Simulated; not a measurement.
**Th (Im-3m): ballistic conductance**

Is Th (Im-3m) a good ballistic conductor?

Main program and level: unnamed code; plane-wave DFT, PBEsol, PAW files; ballistic transport by layer matching (Landauer), zero bias.

This is not the structure that Th takes at ambient pressure and room temperature (fcc); it is a model or a phase of other conditions.

## (1) The structure

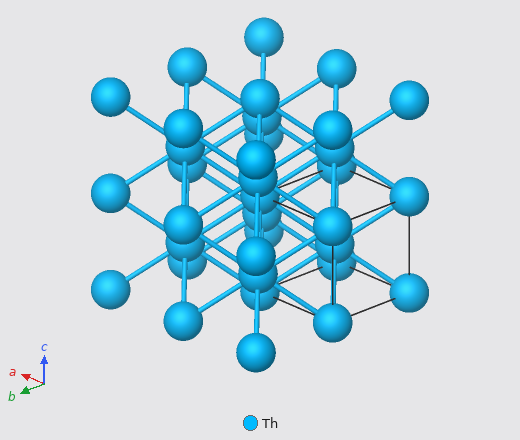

The starting structure, seen from a free direction (thorium blue). 2×2×2 cells are drawn. This picture shows the conventional cell, with its axes. Some periodic images of atoms are drawn too.

## (2) The bulk crystal

A single point of the primitive cell comes first: the pressure and the density of states show where the cell and the Fermi level stand, and the states by energy give velocity sums over the whole Fermi surface.

Input file input.yaml:

```yaml
crystal:
  lattice:
    - [-2.0186147224, 2.0186147224, 2.0186147224]
    - [2.0186147224, -2.0186147224, 2.0186147224]
    - [2.0186147224, 2.0186147224, -2.0186147224]
  atoms:
    - { symbol: Th, position: [0.0, 0.0, 0.0] }
hamiltonian:
  xc: pbesol
scf:
  occupations: { method: fermi_dirac, width: 0.1 }
kpoints:
  mp_grid: { grid: [14, 14, 14] }
output:
  states_by_energy: { minimum_broadening: 0.025 }
  dos: { projected: false, e_range: [-8, 6], de: 0.05 }
  forces: true
  stress: true
```

Launch:

```console
$ dft run input.yaml --threads 8 --pin off --max-ram 15360MiB --backend cpu --events-out ev --progress --plain --runs-dir out
```

Numbers of over 12 decimals in the logs are rounded to 6 here.

What it wrote:

```text
Engine: dft, aarch64-unknown-linux-gnu
Pseudopotentials: kind: paw
Pseudopotential: Th, paw, valence charge 12, recommended cutoff 420 eV (normal), Th.paw
Functional definition: PBEsol
  exchange = pbesol_x
  correlation = pbesol_c
Crystal: 1 atoms, lattice volume = 32.902 Å³
Basis set: ecut = 420 eV, 627 PW (Γ), exchange–correlation on 48×48×48 points (8 copies of the dense FFT grid, shifted against one another)
Bands: 10, of which v1, the nominal top of the filled ones, is band 6 counted from 1 (5 counted from 0)
Symmetry: 48 space group operations
Space group: Im-3m (ITA 229), of the structure as read, at distance tolerance 3.2e-5 Å
k-points: 104 of 2744
Non-local potential: Th, projectors of the file, l = 0: 3, l = 1: 2, l = 2: 2, l = 3: 3
PAW form: soft (Blöchl's): semilocal exchange-correlation on the pseudo side does not see the compensation charge
PAW frozen core: Th, regenerated for the run's functional, and the local potential with it (the file was generated under x = pbe(κ = 0.804, μ = 0.219515), c = pbe(β = 0.066725))
PAW one-centre angular grid: Th, 590 points (default); XC on 64 Gauss nodes
Initial density: superposition of atomic densities (neutral atoms: chi_scale 0, normalization atom), corrected by the library's trained network
Initial wavefunctions: pseudopotential atomic-orbital guess
Functional: x = pbesol(κ = 0.804, μ = 0.123457), c = pbesol(β = 0.046)
SCF iter   1: F=—  HF=-13055.972509 eV  |F-HF|=—  |Δ(HF+E_count)|=         —  Δρ=2.79e-3  dr2=7.87e-4  ethr=1.77e-3  ⟨swp⟩=4.1  Hψ=5223  notcnv=0
preconditioner: auto → Kerker (q_TF=auto, 2.306 Å⁻¹)  [metal: Δε(μ)=0.040 eV  Ē_g=12.451 eV  σ=0.100 eV  W_gap=0.10  n_scr=12 (ndim 8)  ℏωp=20.5 eV  f_vac=0.000  D(μ)=1.88/eV (n_scr^D=18)]
SCF iter   2: F=—  HF=-13055.972886 eV  |F-HF|=—  |Δ(HF+E_count)|=   3.77e-4  Δρ=1.58e-3  dr2=2.64e-4  ethr=6.56e-6  ⟨swp⟩=2.5  Hψ=2384  notcnv=0
SCF iter   3: F=—  HF=-13055.972992 eV  |F-HF|=—  |Δ(HF+E_count)|=   1.06e-4  Δρ=1.02e-4  dr2=2.89e-6  ethr=2.20e-6  ⟨swp⟩=1.8  Hψ=1221  notcnv=0
SCF iter   4: F=—  HF=-13055.972991 eV  |F-HF|=—  |Δ(HF+E_count)|=   1.36e-6  Δρ=2.37e-5  dr2=1.48e-7  ethr=2.41e-8  ⟨swp⟩=2.0  Hψ=1730  notcnv=0
iter 5 did not close the SCF: its close was put off for the readings that it lacked (scf_convergence_deferred on its scf_iter line)
SCF iter   5: F=-13055.972991 eV  HF=-13055.972991 eV  |F-HF|=3.06e-9  |Δ(HF+E_count)|=   1.78e-8  Δρ=7.06e-6  dr2=1.27e-8  ethr=1.23e-9  ⟨swp⟩=1.8  Hψ=1422  notcnv=0
SCF iter   6: F=-13055.972991 eV  HF=-13055.972991 eV  |F-HF|=1.84e-10  |Δ(HF+E_count)|=  6.71e-10  Δρ=1.43e-6  dr2=3.56e-10  ethr=1.06e-10  ⟨swp⟩=2.3  Hψ=3705  notcnv=0
the search or the solves at the SCF's close seem to have found levels that the self-consistency loop had missed (the run counts 1). By its estimate they hold under 1e-12 electrons; where the run keeps them, the occupations were computed again with them
SCF 1 converged in 6 iterations: F = -13055.972991 eV  dr2 = 3.56e-10
  greatest PAW one-centre occupation: 0.980 electrons in one spin orbital (limit 2), on the Th atom at site 0 (counted from 0), in its partial waves of l = 0
NSCF: frozen V_eff on 8 k-points
SCF converged after 6 iterations
Free energy (F): -13055.972991 eV
Harris-Foulkes:  -13055.972991 eV  (|F-HF|=1.84e-10)
Internal energy: -13055.911026 eV  (E = F + TS)
E sigma→0 (E₀):  -13055.942008 eV
Entropy (-TS):   -0.061965 eV (-61.965 meV/atom)
Fermi energy:    15.058924 eV
--- Per-component energies (eV) ---
  E_band       = -6.563069
  E_kinetic    = 224.556471
  E_local      = -326.024218  (includes V_loc(G=0)·N_el)
  E_nonlocal   = 158.866422
  E_hartree    = 80.300542
  E_xc         = -385.769869
  E_vxc        = -177.728477  (∫ρ·V_xc dr)
  E_paw        = -11873.409975  (= ΣΔE_a)
  E_vpaw       = -46.834401  (= ΣTr[D̂ρ^β])
  E_aug_tail   = -0.000000  (compensation charges beyond the density's cutoff)
  E_ewald      = -934.567727
  E_core_change = 0.137329  (= ΣΔE_core)
  E_smearing   = -0.061965  (= −TS)
  E_closure    = 0.000000  (closes the sum)
  Σ components = -13055.972991   (vs F -13055.972991, Δ=0.00e0)
--- Forces (eV/Å), atoms counted from 1 ---
  atom   1  Th     0.00000000    -0.00000000    -0.00000000
  max |Σ_I F_I| component: 9.20e-31 eV/Å
--- Stress (GPa, compression-positive) ---
       -3.712315      -0.000000       0.000000
       -0.000000      -3.712315      -0.000000
       -0.000000       0.000000      -3.712315
  P = ⅓ Tr σ = -3.7123 GPa (-37.123 kbar)
--- Band table (eV; the first three rows and the last of 104) ---
  k-point 0: bands = ["-24.4652", "-1.2258", "-1.2258", "-1.2258", "10.3934", "16.1781", "16.1781", "16.1781", "16.4106", "16.4106"]
  k-point 1: bands = ["-24.4544", "-1.3631", "-1.2639", "-1.2277", "10.6298", "15.8007", "15.8490", "16.1678", "16.4792", "16.7135"]
  k-point 2: bands = ["-24.4242", "-1.7259", "-1.3686", "-1.2331", "11.2488", "15.3516", "15.4334", "16.1471", "16.6411", "16.9883"]
  k-point 103: bands = ["-24.0821", "-2.7322", "-2.7322", "-2.7322", "12.2838", "12.2838", "16.5547", "17.0592", "17.0592", "17.0592"]
```

Elapsed: 19 s, on 8 threads of Arm Neoverse V2, shared host; peak memory 0.88 GiB.

In the SCF lines HF is the Harris–Foulkes energy and dr2 the Hartree energy of the density residual, in eV; the loop may stop once dr2 is under the threshold and the program's other checks hold. Hψ counts applications of the Hamiltonian.

This step gave:

* free energy: -13055.9730 eV
* energy at zero smearing: -13055.9420 eV
* Fermi energy: 15.06 eV
* pressure: -3.712 GPa

The density of states has structure finer than the step of the table below, so its rows give means over 0.5 eV, whole bins alone (the curve runs from -8 to 1.35 eV). Peaks (eV: height): -1.80: 1.88, -0.50: 4.00, 0.45: 2.30, 1.10: 3.70.

Cut short of the highest computed levels, where the bands run out. The density of states by energy, zero at the Fermi level; means over each step:

```csv
energy (eV),density of states (states/eV a cell)
-5.0,0
-4.5,0.0157
-4.0,0.0528
-3.5,0.0900
-3.0,0.171
-2.5,0.947
-2.0,1.45
-1.5,1.27
-1.0,0.738
-0.5,2.53
0.0,1.62
0.5,1.99
1.0,2.59
```

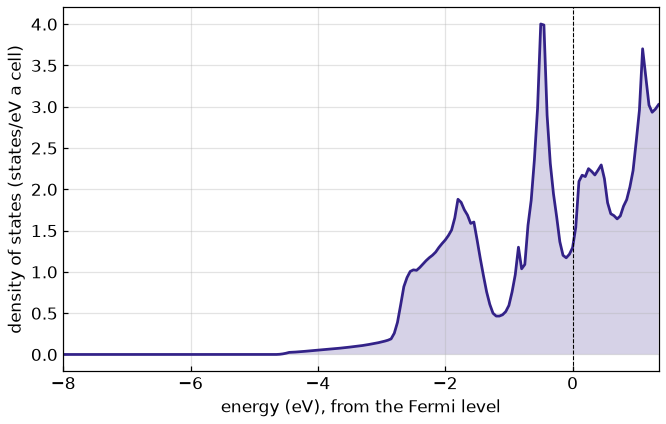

Density of states against energy.

The pressure of -3.7 GPa shows that this functional would shrink the cell, by an amount that the stiffness sets; the lattice is kept as given.

## (3) Current along the normal of (100)

System of this step: Th. The structure is cubic, space group Im-3m (No. 229). The conventional cell has a = 4.037 Å, b = 4.037 Å, c = 4.037 Å, α = 90.00°, β = 90.00°, γ = 90.00°. Th has 8 Th at 3.50 Å nearest. built on the (1 0 0) plane.

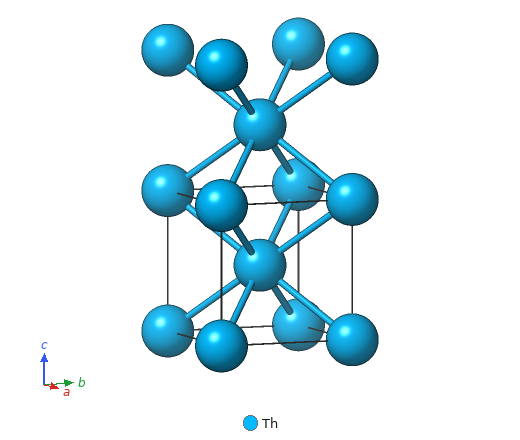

The cell of this step (thorium blue). 1×1×2 cells are drawn. Some periodic images of atoms are drawn too.

Input file input.yaml:

```yaml
crystal:
  lattice:
    - [4.0372294448, 0.0, 0.0]
    - [0.0, 4.0372294448, 0.0]
    - [0.0, 0.0, 4.0372294448]
  atoms:
    - { symbol: Th, position: [0.0, 0.0, 0.0] }
    - { symbol: Th, position: [0.5, 0.5, 0.5] }
hamiltonian:
  xc: pbesol
scf:
  occupations: { method: fermi_dirac, width: 0.1 }
kpoints:
  mp_grid: { grid: [10, 10, 10] }
output:
  transmission:
    leads: [[0, 0]]
    kmesh: [18, 18]
    e_range: [-0.27, 0.27]
    de: 0.036
```

What it wrote:

```text
[...]
Crystal: 2 atoms, lattice volume = 65.804 Å³
Basis set: ecut = 420 eV, 1309 PW (Γ)
Bands: 16, of which v1, the nominal top of the filled ones, is band 12 counted from 1 (11 counted from 0)
Symmetry: 96 space group operations
[...]
k-points: 56 of 1000
[...]
SCF iter   1: F=—  HF=-26111.948079 eV  |F-HF|=—  |Δ(HF+E_count)|=         —  Δρ=2.74e-3  dr2=1.45e-3  ethr=1.77e-3  ⟨swp⟩=4.9  Hψ=4183  notcnv=0
[...]
SCF iter   6: F=-26111.948082 eV  HF=-26111.948082 eV  |F-HF|=2.95e-10  |Δ(HF+E_count)|=   4.44e-9  Δρ=1.32e-6  dr2=9.84e-10  ethr=9.31e-11  ⟨swp⟩=1.9  Hψ=3027  notcnv=0
SCF 1 converged in 6 iterations: F = -26111.948082 eV  dr2 = 9.84e-10
[...]
transmission: 48 of 440 steps passed
transmission: 88 of 440 steps passed
[...]
transmission: 440 of 440 steps passed
SCF converged after 6 iterations
Free energy (F): -26111.948082 eV
[...]
Internal energy: -26111.825434 eV  (E = F + TS)
E sigma→0 (E₀):  -26111.886758 eV
Entropy (-TS):   -0.122648 eV (-61.324 meV/atom)
Fermi energy:    15.044744 eV
[...]
--- Band table (eV; the first three rows and the last of 56) ---
  k-point 0: bands = [... 8 lower, 10.3934, 12.2838, 12.2838, 16.1770, 16.1770, 16.1770, 16.4102, 16.4102]
  k-point 1: bands = [... 8 lower, 10.6275, 12.3515, 12.4849, 15.8909, 15.8909, 16.0349, 16.4003, 16.5421]
  k-point 2: bands = [... 8 lower, 11.2756, 12.5528, 13.0421, 15.6404, 15.6404, 15.6439, 16.3788, 16.5111]
  k-point 55: bands = [... 8 lower, 15.6201, 15.6201, 15.6201, 15.6201, 15.6201, 15.6201, 16.7009, 16.7009]
--- Transmission ---
  basis      : 145 plane waves across, 8 finite elements along
  points     : 55, standing for a mesh of 18 x 18
  filling    : by the input's occupations and mesh, since the crystals that have channels conduct as metals do. If one of these is a semiconductor, that mesh has misplaced its level
  energies   : 16 from -0.270000 to 0.270000 eV about the Fermi level, 0.036000 eV apart; the leads are filled to 0.000000 eV, and channels, transmission and decay are at 0.018000 eV
  crystal 0  : Th2, at the sites [0, 0], period 4.0372 Å: whole cells are its period
    offset         : up to 0.0000 Å between an atom of the period and one for which it stands
    filled         : 18.1 meV under the level at which it is neutral
    channels       : 2.287037e0 a spin
    conductance    : 1.0522e15 S/m² at 300 K; may be off by some 0.0 % by where its bands' edges are placed, 15.3 % from the k-mesh, 3.1 % from the distance to neutral
    slowest decay  : 0.0126 /Å at (0.3889, 0.1667)
```

The job ended after 69 s (8 threads; peak memory 0.58 GiB; 5.2 min of CPU time).

This step gave:

| Quantity | Value |
| --- | --- |
| free energy | -26111.9481 eV |
| energy at zero smearing | -26111.8868 eV |
| Fermi energy | 15.04 eV |
| cell area | 16.30 Å² |
| ballistic conductance of the lead | 1.05e15 S/m² |
| estimated errors of the lead's conductance | 0, 15.3, 3.1 % (band edges, k-mesh, distance from neutral) |
| lead conductance per cell | 2.213 G₀ |

Per spin. Open channels, zone mean, lead against energy, zero at the Fermi level:

```csv
energy (eV),"open channels, zone mean, lead"
-0.270,2.32
-0.234,2.25
-0.198,2.13
-0.162,2.10
-0.126,2.02
-0.090,1.97
-0.054,1.99
-0.018,2.10
0.018,2.29
0.054,2.46
0.090,2.61
0.126,2.67
0.162,2.77
0.198,2.72
0.234,2.97
0.270,2.83
```

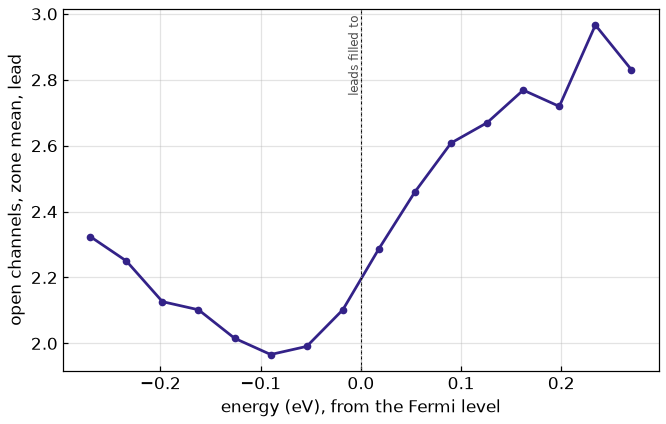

Open channels, zone mean, lead, plotted against energy.

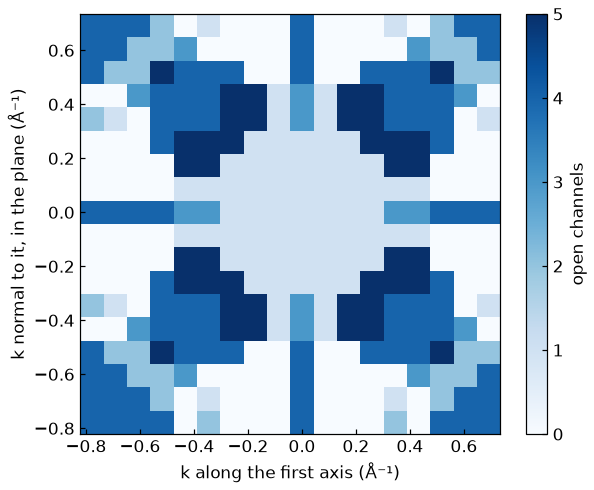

Open channels over k1 and k2. At -0.0180 eV from the Fermi level (the log's summary may quote the solved energy on the other side of it).

K parallel (0, 0); listed up to 1.5 Å⁻¹. Table of Im kz of the slowest decaying states by energy, zero at the Fermi level:

```csv
energy (eV),decay 1 (Å⁻¹),decay 2 (Å⁻¹),decay 3 (Å⁻¹),decay 4 (Å⁻¹)
-0.270,0.132,0.429,1.15,1.38
-0.234,0.137,0.420,1.14,1.37
-0.198,0.141,0.410,1.13,1.36
-0.162,0.145,0.401,1.12,1.36
-0.126,0.148,0.391,1.11,1.35
-0.090,0.151,0.380,1.11,1.34
-0.054,0.154,0.369,1.10,1.34
-0.018,0.157,0.358,1.09,1.33
0.018,0.160,0.347,1.08,1.32
0.054,0.162,0.335,1.07,1.32
0.090,0.165,0.322,1.06,1.31
0.126,0.167,0.309,1.05,1.30
0.162,0.169,0.295,1.04,1.29
0.198,0.170,0.280,1.03,1.29
0.234,0.172,0.264,1.01,1.28
0.270,0.173,0.247,1.00,1.27
```

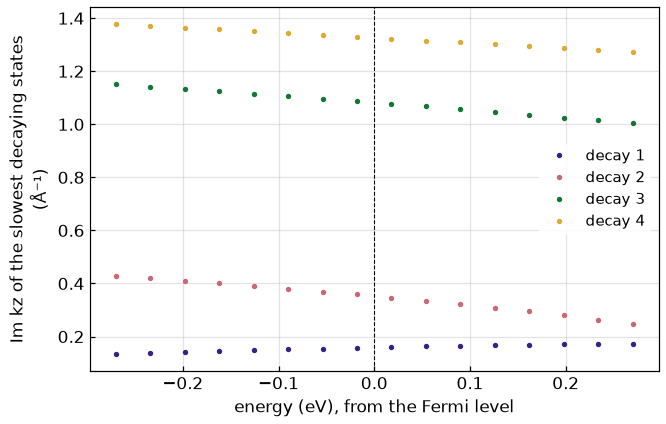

Im kz of the slowest decaying states, plotted against energy.

The program's largest error estimate for it is 15 %, from the k-mesh.

By hand: G/A = G0 N/A = 7.748×10⁻⁵ S × 2.213 / 16.30×10⁻²⁰ m² = 1.05×10¹⁵ S/m², with N the thermal mean of the channels per spin.

## (4) Current along the normal of (110)

The cell is set up so that its first two vectors span the (110) plane. A perfect crystal passes every channel, so the count of right-moving states at the Fermi level is the result.

This run holds the same structure in another cell (a 4.037 → 3.496 Å, b 4.037 → 3.496 Å, c 4.037 → 5.710 Å, γ 90.0 → 109.5°).

Input file input.yaml:

```yaml
crystal:
  lattice:
    - [3.4963432601, 0.0, 0.0]
    - [-1.1654477534, 3.2963840381, 0.0]
    - [0.0, 0.0, 5.7095046352]
  atoms:
    - { symbol: Th, position: [0.0, 0.0, 0.0] }
    - { symbol: Th, position: [0.5, 0.5, 0.5] }
hamiltonian:
  xc: pbesol
scf:
  occupations: { method: fermi_dirac, width: 0.1 }
kpoints:
  mp_grid: { grid: [12, 12, 7] }
output:
  transmission:
    leads: [[0, 0]]
    kmesh: [22, 22]
    e_range: [-0.27, 0.27]
    de: 0.036
```

What it wrote:

```text
[...]
Crystal: 2 atoms, lattice volume = 65.804 Å³
Basis set: ecut = 420 eV, 1281 PW (Γ)
Bands: 16, of which v1, the nominal top of the filled ones, is band 12 counted from 1 (11 counted from 0)
Symmetry: 16 space group operations
[...]
k-points: 172 of 1008
[...]
SCF iter   1: F=—  HF=-26111.955814 eV  |F-HF|=—  |Δ(HF+E_count)|=         —  Δρ=2.70e-3  dr2=1.37e-3  ethr=1.77e-3  ⟨swp⟩=4.8  Hψ=12847  notcnv=0
[...]
SCF iter   6: F=-26111.955565 eV  HF=-26111.955565 eV  |F-HF|=2.51e-10  |Δ(HF+E_count)|=   1.14e-9  Δρ=1.34e-6  dr2=9.15e-10  ethr=1.03e-10  ⟨swp⟩=2.0  Hψ=9918  notcnv=0
SCF 1 converged in 6 iterations: F = -26111.955565 eV  dr2 = 9.15e-10
[...]
transmission: 168 of 1596 steps passed
transmission: 324 of 1596 steps passed
[...]
transmission: 1596 of 1596 steps passed
SCF converged after 6 iterations
Free energy (F): -26111.955565 eV
[...]
Internal energy: -26111.841630 eV  (E = F + TS)
E sigma→0 (E₀):  -26111.898597 eV
Entropy (-TS):   -0.113935 eV (-56.967 meV/atom)
Fermi energy:    15.052501 eV
[...]
--- Band table (eV; the first three rows and the last of 172) ---
  k-point 0: bands = [... 8 lower, 10.3933, 12.2016, 14.2759, 16.1758, 16.1762, 16.1765, 16.2292, 16.4098]
  k-point 1: bands = [... 8 lower, 10.6297, 12.2522, 14.3273, 15.7992, 15.8484, 16.1659, 16.2159, 16.4782]
  k-point 2: bands = [... 8 lower, 11.2487, 12.3630, 14.4792, 15.3503, 15.4331, 16.1411, 16.1453, 16.1833]
  k-point 171: bands = [... 8 lower, 13.0523, 13.2192, 13.7381, 14.7072, 15.3639, 15.4718, 15.8471, 16.0529]
--- Transmission ---
  basis      : 99 plane waves across, 12 finite elements along
  points     : 133, standing for a mesh of 22 x 22
[...]
crystal 0  : Th2, at the sites [0, 0], period 5.7095 Å: whole cells are its period
[...]
filled         : 10.7 meV under the level at which it is neutral
    channels       : 1.411157e0 a spin
[...]
slowest decay  : 0.0105 /Å at (-0.2273, 0.1364)
```

It took 1.7 min on 8 threads; peak memory 0.5 GiB.

This step gave:

- free energy: -26111.9556 eV
- energy at zero smearing: -26111.8986 eV
- Fermi energy: 15.05 eV
- cell area: 11.53 Å²
- ballistic conductance of the lead: 9.66e14 S/m²
- estimated errors of the lead's conductance: 0, 11.8, 1.4 % (band edges, k-mesh, distance from neutral)
- lead conductance per cell: 1.438 G₀

Per spin. Table of open channels, zone mean, lead by energy, zero at the Fermi level:

| energy (eV) | open channels, zone mean, lead |
| --- | --- |
| -0.270 | 1.54 |
| -0.234 | 1.48 |
| -0.198 | 1.49 |
| -0.162 | 1.46 |
| -0.126 | 1.32 |
| -0.090 | 1.25 |
| -0.054 | 1.34 |
| -0.018 | 1.39 |
| 0.018 | 1.41 |
| 0.054 | 1.57 |
| 0.090 | 1.67 |
| 0.126 | 1.76 |
| 0.162 | 1.86 |
| 0.198 | 1.91 |
| 0.234 | 1.98 |
| 0.270 | 2.04 |

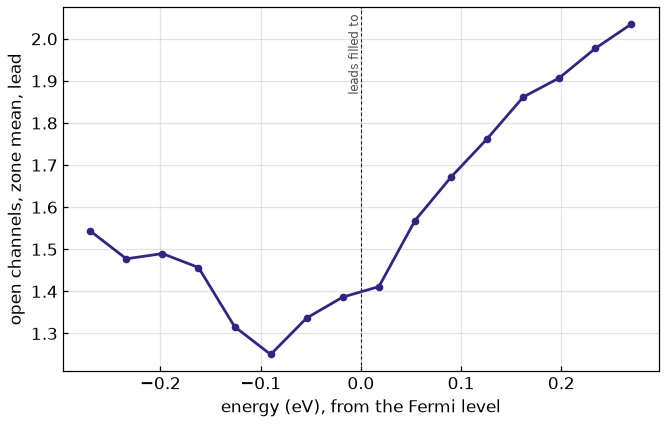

Open channels, zone mean, lead against energy.

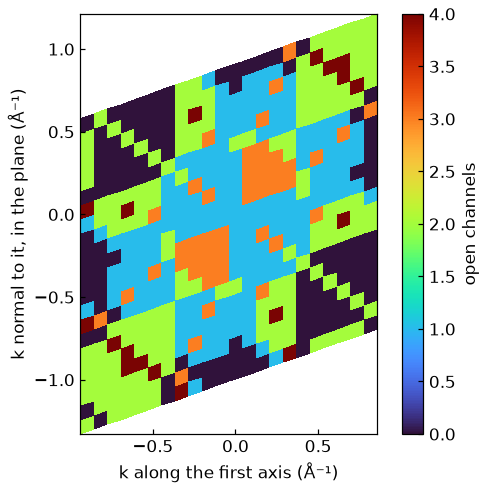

Open channels over k1 and k2. At -0.0180 eV from the Fermi level (the log's summary may quote the solved energy on the other side of it).

K parallel (0, 0); listed up to 1.5 Å⁻¹. The Im kz of the slowest decaying states by energy, zero at the Fermi level:

```csv
energy (eV),decay 1 (Å⁻¹),decay 2 (Å⁻¹),decay 3 (Å⁻¹),decay 4 (Å⁻¹)
-0.270,0.162,0.541,0.794,1.31
-0.234,0.154,0.537,0.789,1.31
-0.198,0.146,0.533,0.783,1.31
-0.162,0.138,0.528,0.776,1.31
-0.126,0.128,0.524,0.770,1.30
-0.090,0.117,0.519,0.764,1.30
-0.054,0.105,0.515,0.757,1.30
-0.018,0.0905,0.510,0.751,1.30
0.018,0.0728,0.506,0.744,1.30
0.054,0.0483,0.501,0.737,1.30
0.090,0.496,0.730,1.30,1.35
0.126,0.491,0.723,1.30,1.34
0.162,0.486,0.715,1.30,1.33
0.198,0.481,0.707,1.30,1.33
0.234,0.475,0.699,1.30,1.32
0.270,0.470,0.691,1.30,1.31
```

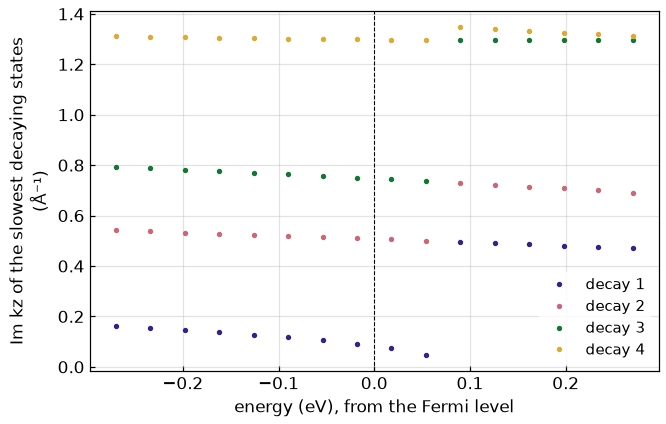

Im kz of the slowest decaying states, plotted against energy.

The ballistic conductance of the lead is 9.7e14 S/m², 8.1 % under the 1.1e15 S/m² of the last finished run, within the error estimates, leads' steps apart, of 15 and 12 %.

[end of part 1 of 2]

[Logs are printed without paths, hosts, clocks, repeated set-up lines and the standing remarks that a program may print on its own settings, such as how far it seeks lower states.]

[Hosts, paths, dates, database ids (printed as entryN), source tags and the programs' standing remarks are cut or masked in the printed files.]
